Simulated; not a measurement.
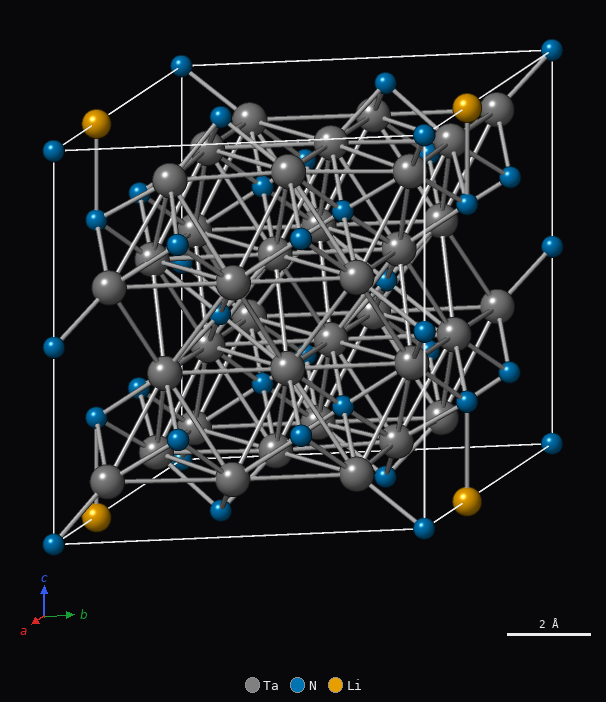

**Figure 1.** The structure (ball-and-stick view of the cell of the calculation, seen slightly off an axis). An atom can appear more than once, as a periodic image.

**Single-point calculation, with input and output: LiTa₃₆N₁₈ (part 1 of 2)**

LiTa₃₆N₁₈ (defect cell, 55 atoms in the cell), computed with DFT PBE, scalar-relativistic, plane waves, PAW, spin-polarised.

The structure derives from a Materials Project entry.

### Input
```yaml
crystal:
  lattice:
    - [7.944858, 4.586966, 0.0]
    - [-7.944858, 4.586966, 0.0]
    - [0.0, 0.0, 9.878365]
  atoms:
    - { symbol: Ta, position: [0.1131525625, 0.5566183131, 0.3764024419] }
    - { symbol: Ta, position: [0.1109017242, 0.5548937294, 0.8768606048] }
    - { symbol: Ta, position: [0.4457672709, 0.2242038434, 0.3775877837] }
    - { symbol: Ta, position: [0.4454161779, 0.2225417227, 0.8779135028] }
    - { symbol: Ta, position: [0.7783379651, 0.8890125175, 0.3775760724] }
    - { symbol: Ta, position: [0.7918539226, 0.8894713925, 0.8672337147], spin: 0.2 }
    - { symbol: Ta, position: [0.1114964758, 0.2209736511, 0.3776376065] }
    - { symbol: Ta, position: [0.1106287662, 0.221692468, 0.8779522821] }
    - { symbol: Ta, position: [0.4440542473, 0.8880860968, 0.37741474] }
    - { symbol: Ta, position: [0.4307188135, 0.8746332128, 0.8672640304], spin: 0.2 }
    - { symbol: Ta, position: [0.7767615276, 0.5536119256, 0.3763425538] }
    - { symbol: Ta, position: [0.7773637524, 0.5560065474, 0.8769112315] }
    - { symbol: Ta, position: [0.1103795718, 0.8899983354, 0.3765946634] }
    - { symbol: Ta, position: [0.111985705, 0.8895963619, 0.8767809789] }
    - { symbol: Ta, position: [0.4424129767, 0.5550180936, 0.3775094468] }
    - { symbol: Ta, position: [0.4443515775, 0.5562630153, 0.8780247024] }
    - { symbol: Ta, position: [0.777550425, 0.2226519232, 0.3775923935] }
    - { symbol: Ta, position: [0.7772451595, 0.2361308223, 0.8671939492], spin: 0.2 }
    - { symbol: Ta, position: [0.2224665333, 0.1106833993, 0.1239211684] }
    - { symbol: Ta, position: [0.219963819, 0.1102910056, 0.6244041786] }
    - { symbol: Ta, position: [0.5431981327, 0.7662832139, 0.1328328419], spin: 0.2 }
    - { symbol: Ta, position: [0.5548695121, 0.7775534944, 0.6235566944] }
    - { symbol: Ta, position: [0.8878811789, 0.4436822766, 0.1231679895] }
    - { symbol: Ta, position: [0.8876969949, 0.4452261079, 0.6229757043] }
    - { symbol: Ta, position: [0.2213234124, 0.4442709301, 0.12398753] }
    - { symbol: Ta, position: [0.2235190445, 0.4467276713, 0.6243451958] }
    - { symbol: Ta, position: [0.5567188028, 0.1239708568, 0.1330726441], spin: 0.2 }
    - { symbol: Ta, position: [0.5558213382, 0.1118138652, 0.6234644475] }
    - { symbol: Ta, position: [0.889310946, 0.7789261425, 0.1230758068] }
    - { symbol: Ta, position: [0.8908964509, 0.7793655793, 0.6232216067] }
    - { symbol: Ta, position: [0.2231115545, 0.7778115908, 0.1231338386] }
    - { symbol: Ta, position: [0.2216096321, 0.7760264972, 0.6230235561] }
    - { symbol: Ta, position: [0.5562124343, 0.4452875736, 0.1240592082] }
    - { symbol: Ta, position: [0.5565570982, 0.4434614432, 0.6243609108] }
    - { symbol: Ta, position: [0.9004623286, 0.1100757461, 0.1330564326], spin: 0.2 }
    - { symbol: Ta, position: [0.8892749611, 0.1109466284, 0.6236178004] }
    - { symbol: "N", position: [0.0008138498, 0.3354166252, 0.2524482724] }
    - { symbol: "N", position: [0.0023353889, 0.3345065198, 0.7481786769] }
    - { symbol: "N", position: [0.3314036188, -0.0009492151, 0.2524611552] }
    - { symbol: "N", position: [0.3324076964, 0.0013630853, 0.7481944586] }
    - { symbol: "N", position: [0.6678828066, 0.6658962322, 0.2524150277] }
    - { symbol: "N", position: [0.6654113575, 0.6644836678, 0.7482669638] }
    - { symbol: "N", position: [0.0001208399, 0.6668344013, 0.2494477335] }
    - { symbol: "N", position: [3.73547e-05, 0.6667506018, 0.7495421446] }
    - { symbol: "N", position: [0.3332654978, 0.3333850576, 0.2510690384] }
    - { symbol: "N", position: [0.3334334632, 0.3335432375, 0.7514844422] }
    - { symbol: "N", position: [0.6667121301, 2.51533e-05, 0.2502867462] }
    - { symbol: "N", position: [0.6666406782, 9.3348e-05, 0.752157923] }
    - { symbol: "N", position: [0.00234678, 0.0002523162, 0.0003728953] }
    - { symbol: "N", position: [-0.0004275304, 0.0001306495, 0.5004212381] }
    - { symbol: "N", position: [0.3309771125, 0.6643927384, 0.0007326271] }
    - { symbol: "N", position: [0.3338660799, 0.6672104505, 0.5003914702] }
    - { symbol: "N", position: [0.666654245, 0.3357029387, 0.0005733056] }
    - { symbol: "N", position: [0.6666733929, 0.3329643623, 0.5003795437] }
    - { symbol: Li, position: [0.6667572491, 0.0004177479, -0.0033435661], spin: 0.2 }
magnetization:
  spin_polarized: true
basis:
  ecutwfc: 420
  fft_grid_basis: typed
kpoints:
  mp_grid: { grid: [3, 3, 1] }
hamiltonian:
  xc: pbe
  pseudopotentials: { kind: paw }
scf:
  occupations: { method: gaussian, width: 0.05 }
output:
  forces: true
  stress: false
  eigenvalues: true
  bader: true
  write_density: true
  volumetric_format: npy
  populations: true
```

Run on 8 threads of Arm Neoverse V2, 24 GiB of memory available, shared host.

Launched with:
```bash
dft run input.yaml --threads 8 --pin off --max-ram 16384MiB --backend cpu --events-out ev --progress --plain --runs-dir out
```

### Output
```
Engine: dft, aarch64-unknown-linux-gnu
Pseudopotentials: kind: paw
Pseudopotential: Ta, paw, valence charge 13, recommended cutoff 420 eV (normal), Ta.paw
Pseudopotential: N, paw, valence charge 5, recommended cutoff 420 eV (normal), N.paw
Pseudopotential: Li, paw, valence charge 3, recommended cutoff 420 eV (normal), Li.paw
Functional definition: PBE
  parameter kappa = 0.804
  parameter beta = 0.06672455060314922
  exchange = pbe_x(kappa = kappa, mu = beta*pi^2/3)
  correlation = pbe_c(beta = beta)
Crystal: 55 atoms, lattice volume = 719.990 Å³
Basis set: ecut = 420 eV, 14121 PW (Γ), exchange–correlation on 128×128×144 points (8 copies of the dense FFT grid, shifted against one another)
Bands: 338, of which v1, the nominal top of the filled ones, is band 281 counted from 1 (280 counted from 0)
Symmetry: 1 space group operations
Space group: P1 (ITA 1), of the structure as read, at distance tolerance 9.0e-5 Å
Magnetic group: BNS 1.1 (UNI 1), of the structure as read, at distance tolerance 9.0e-5 Å
k-points: 5 of 9 (time reversal used)
Non-local potential: Ta, projectors of the file, l = 0: 3, l = 1: 2, l = 2: 2, l = 3: 1
Non-local potential: N, projectors of the file, l = 0: 2, l = 1: 2, l = 2: 1
Non-local potential: Li, projectors of the file, l = 0: 3, l = 1: 2, l = 2: 1
PAW form: soft (Blöchl's): semilocal exchange-correlation on the pseudo side does not see the compensation charge
PAW one-centre angular grid: Ta, 590 points (default); XC on 64 Gauss nodes
PAW one-centre angular grid: N, 110 points (default); XC on 64 Gauss nodes
PAW one-centre angular grid: Li, 110 points (default); XC on 64 Gauss nodes
Initial density: superposition of atomic densities (chi_scale 0.1, normalization cell, long waves kept (reshape's long-wave potential 0.06 eV rms))
Starting moments: Σ|m| = 1.4 μB on 7 of 55 sites
Initial wavefunctions: pseudopotential atomic-orbital guess
Functional: x = pbe(κ = 0.804, μ = 0.2195149727645171), c = pbe(β = 0.06672455060314922)
SCF iter   1: F=—  HF=-364729.078576 eV  |F-HF|=—  |Δ(HF+E_count)|=         —  Δρ=2.44e-2 (↑2.43e-2 ↓2.44e-2)  dr2=3.31e1  dr2_m=3.22e-2  M=0.201 μB ∫|m|=0.292 μB  β_m=0.30  ethr=3.10e-3  ⟨swp⟩=5.6  Hψ=13143  notcnv=0  defer=184
Mixer restart at iter 1: flushing history
preconditioner: auto → Kerker (q_TF=auto, 2.617 Å⁻¹)  [metal: Δε(μ)=0.012 eV  Ē_g=8.023 eV  σ=0.050 eV  W_gap=0.13  n_scr=212 (ndim 8)  ℏωp=22.8 eV  f_vac=0.000  D(μ)=29.84/eV (n_scr^D=236)]
spin=Collinear: Kerker preconditioning applied to the charge; magnetization (m = ρ↑ − ρ↓) channel mixes plain (no charge-response kernel on spin).
SCF iter   2: F=—  HF=-364726.605743 eV  |F-HF|=—  |Δ(HF+E_count)|=    2.47e0  Δρ=1.87e-2 (↑1.86e-2 ↓1.87e-2)  dr2=2.05e1  dr2_m=1.74e-2  M=0.125 μB ∫|m|=0.223 μB  β_m=0.65  ethr=3.10e-3  ⟨swp⟩=1.4  Hψ=3894  notcnv=0  defer=237
SCF iter   3: F=—  HF=-364723.023201 eV  |F-HF|=—  |Δ(HF+E_count)|=    3.58e0  Δρ=3.34e-3 (↑3.34e-3 ↓3.30e-3)  dr2=9.56e-1  dr2_m=8.52e-5  M=-0.006 μB ∫|m|=0.031 μB  β_m=0.69  ethr=3.10e-3  ⟨swp⟩=3.0  Hψ=4292  notcnv=0  defer=483
SCF iter   4: F=—  HF=-364722.871937 eV  |F-HF|=—  |Δ(HF+E_count)|=   1.51e-1  Δρ=1.50e-3 (↑1.49e-3 ↓1.50e-3)  dr2=7.09e-2  dr2_m=5.54e-5  M=-0.009 μB ∫|m|=0.012 μB  β_m=0.81  ethr=1.70e-4  ⟨swp⟩=3.8  Hψ=4925  notcnv=0  defer=456
SCF iter   5: F=—  HF=-364722.916840 eV  |F-HF|=—  |Δ(HF+E_count)|=   4.49e-2  Δρ=5.59e-4 (↑5.49e-4 ↓5.59e-4)  dr2=2.63e-2  dr2_m=1.17e-6  M=-0.002 μB ∫|m|=0.003 μB  β_m=0.90  ethr=1.26e-5  ⟨swp⟩=2.0  Hψ=5828  notcnv=0  defer=456
SCF iter   6: F=—  HF=-364722.913600 eV  |F-HF|=—  |Δ(HF+E_count)|=   3.24e-3  Δρ=2.43e-4 (↑2.42e-4 ↓2.43e-4)  dr2=2.57e-3  dr2_m=1.95e-7  M=-0.001 μB ∫|m|=0.002 μB  β_m=0.87  ethr=4.69e-6  ⟨swp⟩=2.0  Hψ=4420  notcnv=0  defer=456
SCF iter   7: F=—  HF=-364722.913508 eV  |F-HF|=—  |Δ(HF+E_count)|=   9.23e-5  Δρ=9.34e-5 (↑9.34e-5 ↓9.34e-5)  dr2=9.26e-4  dr2_m=2.44e-8  M=-0.001 μB ∫|m|=0.001 μB  β_m=0.91  ethr=4.58e-7  ⟨swp⟩=2.0  Hψ=5828  notcnv=0  defer=456
SCF iter   8: F=—  HF=-364722.913416 eV  |F-HF|=—  |Δ(HF+E_count)|=   9.11e-5  Δρ=4.05e-5 (↑4.05e-5 ↓4.02e-5)  dr2=9.12e-5  dr2_m=4.41e-9  M=-0.000 μB ∫|m|=0.000 μB  β_m=0.90  ethr=1.65e-7  ⟨swp⟩=2.0  Hψ=4584  notcnv=0  defer=456
SCF iter   9: F=—  HF=-364722.913408 eV  |F-HF|=—  |Δ(HF+E_count)|=   8.43e-6  Δρ=8.61e-6 (↑8.51e-6 ↓8.61e-6)  dr2=3.33e-6  dr2_m=7.43e-10  M=-0.000 μB ∫|m|=0.000 μB  β_m=0.94  ethr=1.63e-8  ⟨swp⟩=2.0  Hψ=4730  notcnv=0  defer=456
SCF iter  10: F=—  HF=-364722.913408 eV  |F-HF|=—  |Δ(HF+E_count)|=   2.47e-7  Δρ=3.02e-6 (↑3.00e-6 ↓3.02e-6)  dr2=7.66e-7  dr2_m=4.04e-11  M=-0.000 μB ∫|m|=0.000 μB  β_m=0.93  ethr=5.93e-10  ⟨swp⟩=2.0  Hψ=5828  notcnv=0  defer=456
SCF iter  11: F=—  HF=-364722.913408 eV  |F-HF|=—  |Δ(HF+E_count)|=   8.87e-8  Δρ=9.28e-7 (↑9.28e-7 ↓9.21e-7)  dr2=4.19e-8  dr2_m=3.46e-12  M=-0.000 μB ∫|m|=0.000 μB  β_m=0.97  ethr=1.36e-10  ⟨swp⟩=2.0  Hψ=4251  notcnv=0  defer=456
SCF iter  12: F=-364722.913408 eV  HF=-364722.913408 eV  |F-HF|=4.42e-9  |Δ(HF+E_count)|=   5.47e-9  Δρ=3.92e-7 (↑3.92e-7 ↓3.92e-7)  dr2=5.63e-9  dr2_m=3.34e-13  M=-0.000 μB ∫|m|=0.000 μB  ethr=7.47e-12  ⟨swp⟩=11.6  Hψ=14806  notcnv=0
SCF 1 converged in 12 iterations: F = -364722.913408 eV  dr2 = 5.63e-9
  greatest PAW one-centre occupation: 1.001 electrons in one spin orbital (limit 2), on the Li atom at site 54 (counted from 0), in its partial waves of l = 0
```

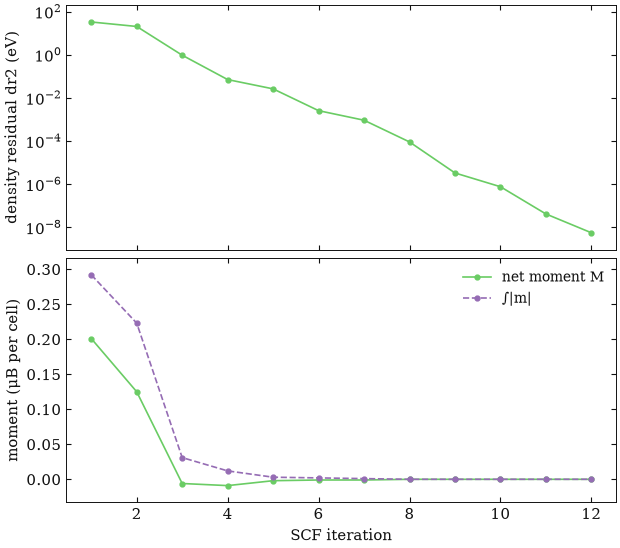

**Figure 2.** Convergence of the self-consistent field: density residual dr2 and magnetic moment against the SCF iteration. The residual falls at every step. The net moment goes from 0.2 to 0.0 μB per cell, and ∫|m| falls to zero.

```
WARN: the starting moments were not kept: the SCF closed with an absolute magnetisation of 3.4e-6 μB, where they sum to 1.4 μB in size (7 sites). That is at most 0.1 of that sum. Measured as dr2_m measures the in/out step, that magnetisation stands 8.4e-14 eV from none, at or under the dr2_threshold of 1.0e-7 eV: it is no larger than a step whose dr2_m would equal this threshold. The system may hold no moment; this SCF shows only that its start led to no more than that. To try another start: raise the starting moments (crystal.atoms[].spin, magnetization.per_species, magnetization.initial_magnetization, or on a non-collinear deck that types none of these the spinor_matrix: blocks that start its atoms; where the total moment is fixed, keep their sum and leave initial_magnetization as it is; typed ones take the place of any that the run laid by itself, positive ones on a crystal's lanthanoids without a Hubbard term where scf.initial_density.shell_occupations: [] is typed) or, if the notice of its spin-set hold's release reads "site moments contracting" or "site moments show no strong build", lengthen the hold (scf.mixing.spin_hold: { on: { confirm: 4 } }). Each may lead to a state that holds a moment. A second SCF, from the converged charge density, with the starting moments and any scf.initial_density.shell_occupations laid on it anew, would have followed, and was not run: the deck does not ask for one (magnetization.retry_lost_moments is false, the default). To let it run, set magnetization.retry_lost_moments: true and run the deck again, where that key's refused combinations let it; where memory then withholds it, that run's warning says so.
SCF converged after 12 iterations
Magnetization: -0.0000 μB (280.5000 up, 280.5000 down)
Absolute magnetization: 0.0000 μB (∫|ρ↑−ρ↓|, with the PAW one-centre terms)
Spin contamination: 0.0000 ħ² per cell (⟨S²⟩ above its minimum at these occupations)
Per-site moments (μB) at R_I (Å): [(-1.7020981489093928e-8, 0.8823118991490372), (1.638096462697317e-8, 0.8803266704868244), (-4.845515554525238e-8, 0.88006940023723), (6.0986144485245894e-9, 0.880688492794019), (-2.5950850880381617e-8, 0.8810572910405106), (8.973800036728026e-9, 0.8778625598850148), (-5.9311755919487107e-8, 0.879875463768503), (6.904229878757809e-10, 0.8806771636586984), (-9.480127914236317e-9, 0.8803932292112875), (1.2223029171176408e-8, 0.8780296597152328), (-1.1590079037942047e-8, 0.8822466547990997), (2.5156622143037372e-8, 0.8804498184768663), (-3.426973739262556e-8, 0.8825407663606102), (1.2464899075238742e-8, 0.8802623341715887), (-4.734235416910378e-8, 0.8798325751389301), (-8.432587650276702e-10, 0.8815212170214809), (-3.6384092711672725e-9, 0.8808001332446693), (1.2138965795695825e-8, 0.8776168794477712), (1.328385919648606e-8, 0.8796889135189414), (-1.325614585852472e-8, 0.8814318635473194), (3.2322522827211785e-8, 0.8796189024927037), (6.040960415803188e-10, 0.8811745261195141), (8.562157768208215e-9, 0.88051175351637), (-4.609403711358007e-8, 0.8799350169571665), (1.3452943616527408e-8, 0.8790110808438522), (6.084817803382708e-9, 0.8816092872195397), (1.0687658159240912e-8, 0.8793399375599966), (-2.7499002237429583e-8, 0.8813848573614088), (1.246555807197415e-9, 0.8810191378045065), (-4.430647850293469e-8, 0.879709510883302), (4.5043000186214956e-9, 0.880226168629446), (-2.4758900863508726e-8, 0.880149178489907), (1.872612959677844e-8, 0.8792930662622408), (-2.0900675275840596e-8, 0.8820248173291386), (1.308978513095748e-8, 0.8797318917111607), (-2.1036977455519755e-8, 0.8815440556926983), (-2.0053707593719014e-8, 0.8835667826427576), (-2.2459760827223418e-8, 0.8832342817855678), (-1.845021433740836e-8, 0.8835001577008852), (-1.936752901208797e-8, 0.8836434100351259), (-1.791287878014313e-8, 0.8833997803604665), (-2.0220132596628532e-8, 0.8829699352694165), (-9.626064808857217e-9, 0.893762095056761), (-6.275610080638699e-9, 0.8905525717667501), (-2.3408500357539405e-9, 0.8905477416327516), (-1.273614308578422e-8, 0.89366890722123), (1.0627077636640752e-8, 0.8948888673840065), (1.6038360942257592e-8, 0.8980621381887945), (-2.219274729216391e-8, 0.8778625598850148), (1.2646345138522061e-8, 0.879709510883302), (-2.0243026857291512e-8, 0.8780296597152328), (9.313903381817533e-9, 0.8798325751389301), (-2.2796695468569866e-8, 0.8776168794477712), (1.3658696837181957e-8, 0.8799350169571665), (-6.75672924156863e-8, 0.9358505086438784)]
Free energy (F): -364722.913408 eV
Harris-Foulkes:  -364722.913408 eV  (|F-HF|=4.42e-9)
Internal energy: -364722.891782 eV  (E = F + TS)
E sigma→0 (E₀):  -364722.902595 eV
Entropy (-TS):   -0.021625 eV (-0.393 meV/atom)
Fermi energy:    19.921000 eV
--- Per-component energies (eV) ---
  E_band       = -3002.221928
  E_kinetic    = 15641.820410
  E_local      = -21828.952415  (includes V_loc(G=0)·N_el)
  E_nonlocal   = 1306.276521
  E_hartree    = 7554.307364
  E_xc         = -8995.112941
  E_vxc        = -8786.790137  (∫ρ·V_xc dr)
  E_paw        = -304602.801269  (= ΣΔE_a)
  E_vpaw       = -4443.201028  (= ΣTr[D̂ρ^β])
  E_aug_tail   = 0.007661  (compensation charges beyond the density's cutoff)
  E_ewald      = -53798.437114
  E_smearing   = -0.021625  (= −TS)
  E_closure    = 0.000000  (closes the sum)
  Σ components = -364722.913408   (vs F -364722.913408, Δ=0.00e0)
--- Forces (eV/Å), atoms counted from 1 ---
  atom   1  Ta    -0.00564656    -0.00227028     0.01475930
  atom   2  Ta     0.00089569    -0.00291184     0.01604877
  atom   3  Ta     0.00515926     0.00600178     0.00906573
  atom   4  Ta    -0.01330070    -0.00837123    -0.00411053
  atom   5  Ta     0.02534549     0.01475699     0.00274233
  atom   6  Ta     0.01057824     0.01657778     0.02585563
  atom   7  Ta     0.02631206    -0.00394396     0.00320893
  atom   8  Ta     0.00598938    -0.01184963    -0.00687702
  atom   9  Ta    -0.02828540    -0.00557912    -0.00386653
  atom  10  Ta    -0.00887352     0.00299346     0.01305605
  atom  11  Ta    -0.00008265     0.00606705     0.01916260
  atom  12  Ta    -0.00237604    -0.00343024     0.01647164
  atom  13  Ta    -0.01979629    -0.01165445     0.00202557
  atom  14  Ta    -0.00330432     0.00112962     0.02122585
  atom  15  Ta     0.00113625     0.01034499     0.01105515
  atom  16  Ta    -0.01255292    -0.00779502    -0.00819332
  atom  17  Ta    -0.01234475     0.01981854    -0.00865911
  atom  18  Ta     0.00512590     0.01135140     0.00371049
  atom  19  Ta     0.00140629    -0.00321513    -0.01145254
  atom  20  Ta     0.01296309     0.01609562     0.00022827
  atom  21  Ta    -0.01507731    -0.02432476    -0.01260317
  atom  22  Ta     0.02076550    -0.00813911     0.00912308
  atom  23  Ta    -0.00730812     0.01371178    -0.00350886
  atom  24  Ta    -0.01411515     0.00503937     0.00070424
  atom  25  Ta     0.00242611     0.01120462    -0.01492822
  atom  26  Ta    -0.00105758     0.00037820    -0.00749870
  atom  27  Ta    -0.01266665    -0.00333900    -0.01495288
  atom  28  Ta    -0.01494861    -0.00590745     0.01723572
  atom  29  Ta    -0.00228762     0.00238855     0.00031461
  atom  30  Ta     0.01494450    -0.00965735    -0.01850657
  atom  31  Ta     0.00636061    -0.01552343     0.00338952
  atom  32  Ta     0.00729908    -0.00959897    -0.01136000
  atom  33  Ta    -0.00729101     0.00231989    -0.02345020
  atom  34  Ta     0.00967933    -0.00745721    -0.01373939
  atom  35  Ta     0.02084933     0.00822429    -0.02915246
  atom  36  Ta     0.00472309     0.01465166     0.00384521
  atom  37  N      0.00842700     0.00103761    -0.00166687
  atom  38  N     -0.01229971     0.00581585     0.00664051
  atom  39  N     -0.00205359    -0.00395659    -0.00322255
  atom  40  N     -0.00427785    -0.01090199     0.00317520
  atom  41  N     -0.00101589    -0.00561546    -0.00400238
  atom  42  N      0.00688671     0.00574762    -0.00146595
  atom  43  N     -0.00209908    -0.00316022     0.00312400
  atom  44  N     -0.00180886     0.00158449    -0.00472628
  atom  45  N      0.00240926    -0.00175194     0.00759322
  atom  46  N      0.00613903    -0.00440537    -0.00624089
  atom  47  N      0.00103085     0.00226695    -0.00005406
  atom  48  N     -0.00606923     0.00147579    -0.00812528
  atom  49  N      0.03659375     0.00225747     0.01558484
  atom  50  N      0.00623964     0.00004173    -0.00527139
  atom  51  N      0.00702482    -0.01583794    -0.01218816
  atom  52  N     -0.00643974    -0.01718206     0.00095924
  atom  53  N     -0.02793566     0.02745061     0.00299958
  atom  54  N     -0.01410618     0.00476058    -0.00012674
  atom  55  Li     0.00271027    -0.00771394     0.00662803
  max |Σ_I F_I| component: 1.68e-5 eV/Å
```

Run time: the run behind this (55 atoms in its input) needed 3.6 min of wall time on 8 threads of Arm Neoverse V2. The machine was shared, so the time is rough. The program was a development build.
